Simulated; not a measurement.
# Charge state 0 of Mg_Cd in MgCdC2O6 (R-3), part 2 of 2

Aim: the structure, spin and electronic states of Mg_Cd in MgCdC2O6 (R-3) with charge 0. The model is a cell of 80 host atoms with 1 Cd taken out and 1 Mg put in.

Plane-wave PAW DFT, PBEsol; relaxation and single points of a defect supercell.

So far: The starting structure; Relaxing the atoms, PBEsol.

## 3. Levels and charges at this geometry

Level of this step: plane-wave PAW DFT, PBEsol; single point of a neutral defect supercell on the structure relaxed with PBEsol.

Defect states can disperse in a cell of this size, so the energy is taken again at a 2×2×2 shifted mesh, on the relaxed structure. This run also reports how far each state near the gap is spread.

The sampling is now a 2×2×2 shifted mesh.

The input, q0.point/input.yaml:

```yaml
crystal:
  checkpoint: "../q0.relax.run"
  host: checkpoint
basis:
  ecutwfc: 420
  xc_grid: 2
hamiltonian:
  xc: pbesol
kpoints:
  mp_grid: { grid: [2, 2, 2], shift: [0.5, 0.5, 0.5] }
scf:
  occupations: { method: fermi_dirac, width: 0.01 }
  max_iter: 60
output:
  forces: true
  eigenvalues: true
  charged_corrections:
    epsilon: [3.41, 3.41, 2.62]
    static_epsilon: [8.69, 8.69, 7.25]
    defect_position: [0.5, 0.5, 0.5]
  eigenstates: { localisation: true }
  populations: true
  band_densities: [{ bands: [v1, v1] }, { bands: [c1, c1] }]
  write_density: true
  write_potential: true
  volumetric_format: npy
checkpoint:
  read: "../q0.relax.run"
  write: "../q0.point.run"
  compress: false
  write_wavefunctions: false
  write_every: 100000
```

The run is started by

```bash
dft run input.yaml --threads 4 --pin off --max-ram 7536MiB --backend cpu --events-out ev --progress --plain --runs-dir out
```

Numbers of over 12 decimals in the logs are rounded to 6 here.

The program printed:

```text
[...]
crystal.checkpoint: the structure is that of <dir>, a `relax` run, at its step 5: its result, under pbesol at a charge of 0 e; 80 atoms read, 0 with a starting moment; crystal.structure_sha256 for this input is
[...]
Crystal: 80 atoms, lattice volume = 822.764 Å³
Basis set: ecut = 420 eV, 15995 PW (Γ), exchange–correlation on 160×160×160 points (8 copies of the dense FFT grid, shifted against one another)
Bands: 371, of which v1, the nominal top of the filled ones, is band 291 counted from 1 (290 counted from 0)
Symmetry: 1 space group operations
[...]
k-points: 4 of 8 (time reversal used)
[...]
SCF iter   7: F=-105386.435294 eV  HF=-105386.435294 eV  |F-HF|=3.22e-9  |Δ(HF+E_count)|=   6.70e-8  Δρ=1.34e-6  dr2=1.07e-8  ethr=1.72e-11  ⟨swp⟩=7.0  Hψ=9365  notcnv=0
SCF 1 converged in 7 iterations: F = -105386.435294 eV  dr2 = 1.07e-8
[...]
SCF converged after 7 iterations
Free energy (F): -105386.435294 eV
[...]
Internal energy: -105386.435294 eV  (E = F + TS)
E sigma→0 (E₀):  -105386.435294 eV
Fermi energy:    8.077392 eV
[...]
--- Forces (eV/Å), atoms counted from 1 ---
  atom   1  Mg    -0.00126634    -0.00148767    -0.00281808
  atom   2  Cd     0.00061104     0.00153476    -0.00257460
  [... 12 atoms left out ...]
  atom  15  O      0.01070329    -0.00278111    -0.01711763
  [... 8 atoms left out ...]
  atom  24  C     -0.00424746    -0.00954937    -0.00149503
  [... 1 atom left out ...]
  atom  26  O     -0.00718692    -0.00911923    -0.02083298
  [... 13 atoms left out ...]
  atom  40  O      0.00534060    -0.01189021     0.02089047
  [... 3 atoms left out ...]
  atom  44  C     -0.00547453     0.00862431    -0.00109571
  [... 2 atoms left out ...]
  atom  47  O     -0.00583780     0.00695524    -0.02117404
  [... 11 atoms left out ...]
  atom  59  O      0.00713089     0.00920500     0.01845500
  [... 3 atoms left out ...]
  atom  63  C     -0.00586999    -0.00365400     0.00148096
  [... 4 atoms left out ...]
  atom  68  O     -0.01040756     0.00018947     0.01508531
  [... 3 atoms left out ...]
  atom  72  Mg    -0.00085738    -0.00260926     0.00035675
  [... 8 atoms left out ...]
  max |Σ_I F_I| component: 1.68e-6 eV/Å
--- Band table (eV) ---
[...]
[... further k-points left out ...]
--- Löwdin populations: 80 sites ---
  site symbol       q [e]
     0     Mg      8.4108
     1     Cd     18.5080
  [... 12 atoms left out ...]
    14      O      6.6695
  [... 8 atoms left out ...]
    23      C      3.2951
  [... 1 atom left out ...]
    25      O      6.6694
  [... 13 atoms left out ...]
    39      O      6.6694
  [... 3 atoms left out ...]
    43      C      3.2951
  [... 2 atoms left out ...]
    46      O      6.6696
  [... 11 atoms left out ...]
    58      O      6.6694
  [... 3 atoms left out ...]
    62      C      3.2951
  [... 4 atoms left out ...]
    67      O      6.6696
  [... 3 atoms left out ...]
    71     Mg      8.4040
  [... 8 atoms left out ...]
  spilling = 0.008144 (of n_electrons = 582.000000)
--- Band densities, each state counted as filled ---
  window                                       electrons  max residual (eV)  cut levels
  bands: [v1, v1]                               2.000000             1.2e-9           0
  bands: [c1, c1]                               2.000000             1.1e-4           0
```

The job ended after 79 s (4 threads of Intel Xeon 6975P-C (Granite Rapids), shared host; peak memory 5.3 GiB; 5 min of CPU time).

Reading the cycles: dr2 is the Hartree energy of the density residual (eV), the measure of convergence; HF is the Harris–Foulkes estimate of the energy, which meets the free energy F at convergence.

Under PBEsol at a 2×2×2 shifted mesh the largest force component on this structure is 0.02 eV/Å.

From eigenstates.tsv, first k-point; energies on the run's zero. The participation number counts the atoms that a state is spread over, of 80; bands count from 0.

| spin | band | energy (eV) | occupation | participation | largest share on | share |
| --- | --- | --- | --- | --- | --- | --- |
| both | 285 | 6.115 | 2.00 | 14.7 | O69 | 0.11 |
| both | 286 | 6.116 | 2.00 | 14.7 | O60 | 0.11 |
| both | 287 | 6.165 | 2.00 | 20.1 | O67 | 0.08 |
| both | 288 | 6.190 | 2.00 | 20.0 | O39 | 0.08 |
| both | 289 | 6.217 | 2.00 | 15.0 | O65 | 0.11 |
| both | 290 | 6.218 | 2.00 | 15.0 | O37 | 0.09 |
| both | 291 | 9.930 | 0.00 | 28.2 | Cd52 | 0.08 |
| both | 292 | 10.175 | 0.00 | 25.6 | Cd12 | 0.09 |
| both | 293 | 11.092 | 0.00 | 51.3 | C3 | 0.04 |
| both | 294 | 11.326 | 0.00 | 33.7 | Cd52 | 0.11 |
| both | 295 | 11.327 | 0.00 | 33.8 | Cd62 | 0.08 |

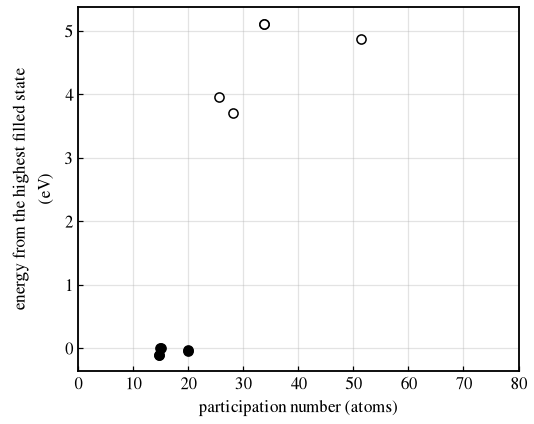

States next to the filling edge at the first k-point: energy against spread. Filled marks are occupied, open marks empty.

Under PBEsol at the first k-point of a 2×2×2 shifted mesh, the highest filled state is spread over 15 of 80 atoms, and the lowest empty one, 3.71 eV above it, is spread over 28 of 80 atoms.

Löwdin populations of the atoms near the centre, and their excess over far atoms of the same element, which can also hold differences between inequivalent host sites (the log counts sites from 0):

| atom | distance from the centre (Å) | electrons | excess |
| --- | --- | --- | --- |
| Mg72 | 0.00 | 8.404 | -0.007 |
| O68 | 2.18 | 6.670 | 0.020 |
| O40 | 2.18 | 6.669 | 0.020 |
| O59 | 2.18 | 6.669 | 0.020 |
| O26 | 2.18 | 6.669 | 0.020 |
| O47 | 2.18 | 6.670 | 0.020 |
| O15 | 2.18 | 6.669 | 0.020 |
| C24 | 3.03 | 3.295 | 0.000 |

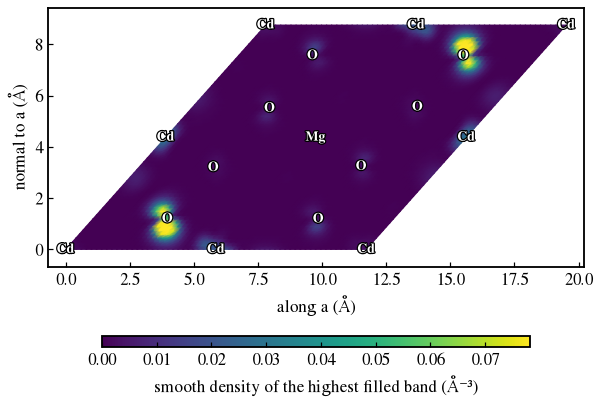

Smooth density of the highest filled band in the ac plane at fractional y = 0.500, through the centre, with atoms of O and Cd and Mg within 0.45 Å of it.

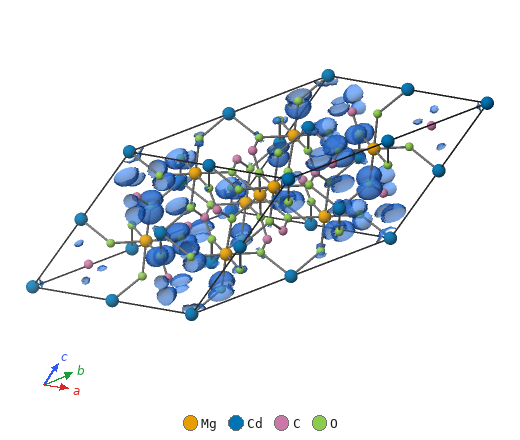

Surface of smooth density of the highest filled band = 0.013 Å⁻³, which holds about 70 % of the integral of its size. Bonds to atoms that aren't drawn are left out.

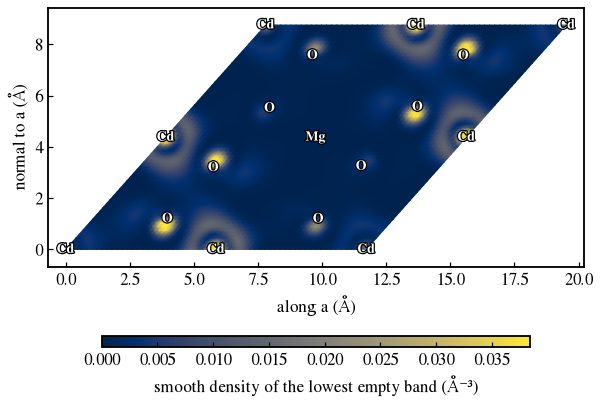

Smooth density of the lowest empty band in the ac plane at fractional y = 0.500, through the centre, with atoms of O and Cd and Mg within 0.45 Å of it.

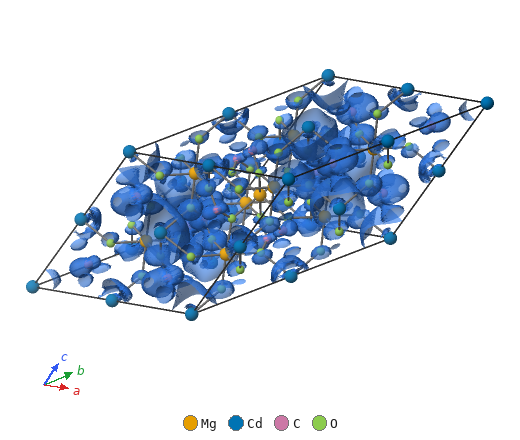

Surface of smooth density of the lowest empty band = 0.0037 Å⁻³, which holds about 70 % of the integral of its size. Bonds to atoms that aren't drawn are left out.

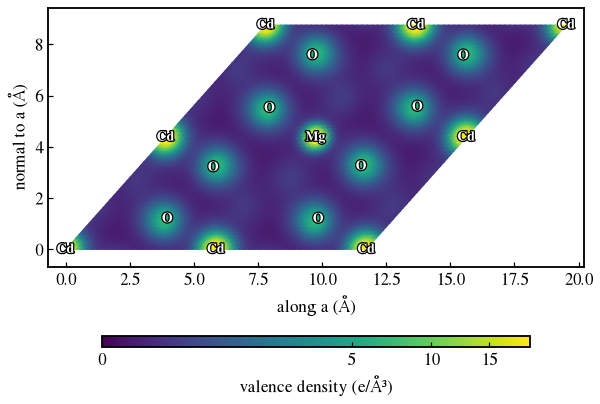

Valence density in the ac plane at fractional y = 0.500, through the centre, with atoms of O and Cd and Mg within 0.45 Å of it. It is the smooth field of the valence electrons, not physical close to the nuclei. The colour scale is stretched toward low values.

## 4. Summary of results

| Item | Value |
| --- | --- |
| charge | 0 |
| total moment | none, the run has no spin polarisation |
| energy gained in the first finished relaxation of this state as set up | 3.13 eV, from the randomly displaced start |
| largest displacement from the ideal sites | 0.14 Å |
| neighbours of Mg72 | O 2.18, O 2.18, O 2.18, O 2.18, O 2.18, O 2.18 Å |
| move of Mg72 off its site | 0.00 Å |
| highest filled state at the first k-point | spread over 15 of 80 atoms |
| lowest empty state at the first k-point | 3.71 eV above it, spread over 28 of 80 atoms |

In words: At charge 0 the cell relaxes by 3.13 eV from its start (a figure that depends in part on that start) in its first finished relaxation; after the last one (PBEsol) atoms stand up to 0.14 Å from the ideal sites; at the first k-point the highest filled state is spread over 15 of 80 atoms and the lowest empty one lies 3.71 eV above it. place-levels (PBEsol) holds charge 0 at 0 μB, and puts (+1/0) at 0.00 eV (with band filling) and (0/−1) at 3.90 eV (with band filling) above the valence top, with a gap of 3.73 eV. The energy fell by 3.134 eV from the randomly displaced start; against the sites as typed, O40 ends farthest off, by 0.14 Å, once the mean shift is taken out. Limits: PBEsol makes the gap too small and tends to spread out bound carriers; spin–orbit coupling, which can matter with heavy atoms, is left out.

[Logs are printed without paths, hosts, clocks, repeated set-up lines and the standing remarks that a program may print on its own settings, such as how far it seeks lower states.]

[Hosts, paths, dates, database ids (printed as entryN), source tags and the programs' standing remarks are cut or masked in the printed files.]

[A defect's name tells the site on which it was built; relaxed atoms can leave that site.]

[For some hosts the program warned that the k-mesh of the response run may be too coarse for force constants and the static dielectric constant; such warnings are not shown here.]
